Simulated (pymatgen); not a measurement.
# Which cubic lattice, and how large?

The plot shows the powder lines of a cubic crystal, for Mo Kα radiation (0.7107 Å). The first six lines stand at 2θ = 7.60°, 12.42°, 14.58°, 17.60°, 21.60° and 22.93°. What is the lattice, and how long is the edge of its cell?

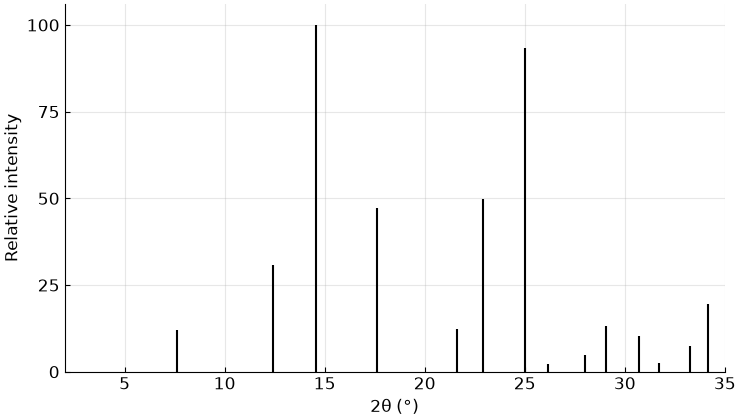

**Answer.**

For a cubic cell sin² θ = λ²(h² + k² + l²)/(4a²), so the values of sin² θ stand to each other as sums of three squares. Divided by the first they become whole only when multiplied by 3:

| 2θ (°) | sin² θ | ratio to the first | × 3 | hkl | a (Å) |
| --- | --- | --- | --- | --- | --- |
| 7.60 | 0.00439 | 1.000 | 3 | 111 | 9.287 |
| 12.42 | 0.01170 | 2.664 | 8 | 220 | 9.292 |
| 14.58 | 0.01610 | 3.666 | 11 | 311 | 9.288 |
| 17.60 | 0.02340 | 5.329 | 16 | 400 | 9.291 |
| 21.60 | 0.03511 | 7.994 | 24 | 422 | 9.291 |
| 22.93 | 0.03951 | 8.995 | 27 | 511 | 9.290 |

The sums 3, 8, 11, 16, 24, 27 belong to indices that are all even or all odd ((111), (220), (311), (400), (422), (511)), which marks a face-centred lattice. Each line then gives a = λ√(h² + k² + l²)/(2 sin θ); the mean is 9.290 Å. The pattern is a simulation for Co₂NiS₄, whose cell in it measures 9.291 Å. Lines under 0.5 % of the strongest are left out.

The run (pymatgen, X-ray powder pattern, Co2NiS4) took 1.6 s on 1 thread of Arm Neoverse V1, shared host.
